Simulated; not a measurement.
# Run report: CH$_{4}$AlCl (charge +1), single-point calculation

System: CH$_{4}$AlCl, charge +1, multiplicity 2.
Method: UKS PBE0-D4/def2-TZVPP.

The geometry is the cation at the geometry of the neutral molecule. The geometry comes from this level: PBE0-D4/def2-TZVP.

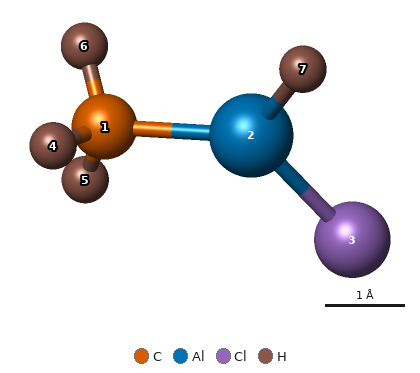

**Figure 1.** The structure as given in the input (ball-and-stick view, seen at a tilt; atoms are numbered from 1 in the order of the input). Sticks mark near contacts. Bond lengths as drawn: Al–C 1.94 Å, Al–Cl 2.10 Å, Al–H 1.58 Å and C–H 1.09 to 1.10 Å.

Input:
```yaml
crystal:
  periodic: [false, false, false]
  atoms:
    - {symbol: C, position_ang: [-0.712193, 0.523037, -0.285539]}
    - {symbol: Al, position_ang: [0.857129, -0.506653, 0.197563]}
    - {symbol: Cl, position_ang: [0.695712, -2.008132, 1.663909]}
    - {symbol: H, position_ang: [-0.538844, 1.590278, -0.112359]}
    - {symbol: H, position_ang: [-1.598412, 0.225680, 0.277738]}
    - {symbol: H, position_ang: [-0.932144, 0.413779, -1.352526]}
    - {symbol: H, position_ang: [2.289851, -0.305990, -0.434588]}
basis:
  gaussian: {orbitals: def2-TZVPP}
total_charge: 1
magnetization: {spin_polarized: true, initial_magnetization: 1}
hamiltonian: {xc: pbe0, dispersion: d4}
```

Log:
```
Functional definition: PBE0
  name "PBE0"
  cite "Adamo & Barone, J. Chem. Phys. 110, 6158 (1999) doi:10.1063/1.478522"
  cite "Perdew, Burke & Ernzerhof, Phys. Rev. Lett. 77, 3865 (1996) doi:10.1103/PhysRevLett.77.3865"
  parent pbe
  parameter a = 0.25
  parameter kappa = 0.804
  parameter beta = 0.06672455060314922
  exchange = (1 - a)*pbe_x(kappa = kappa, mu = beta*pi^2/3) + a*exact_x
  correlation = pbe_c(beta = beta)
1041 factors; their error is unknown
mean field evaluation 1: about -20192.9463 eV, gradient 5.1e1 eV
mean field evaluation 2: about -20177.6716 eV, gradient 6.4e1 eV
mean field evaluation 4: about -20205.0129 eV, gradient 1.2e1 eV
mean field evaluation 8: about -20205.8157 eV, gradient 2.5e-1 eV
mean field evaluation 16: about -20205.8536 eV, gradient 1.0e-3 eV
mean field -20205.85363018 eV, -742.5514248897 hartree, gradient 1.4e-5 eV, S^2 0.762585; 2 other end points of the search recorded, 0 dependent functions left out
reference -20205.85365999 eV, -742.5514259851 hartree; 20, 19 occupied and 151, 152 virtual orbitals, 1041 factors
Total energy: -20205.93161080 eV, -742.5542906244 hartree
```

Key numbers:

```csv
quantity,value
outcome,converged
total energy,−20205.9316 eV
mean-field energy,−20205.8537 eV
dispersion energy,−0.0780 eV
⟨S²⟩,0.763
SCF solution under orbital rotations,stable
hardware,"2 CPU threads, shared host"
wall time,6 s (CPU time 9.9 s)
peak memory,0.45 GiB
```
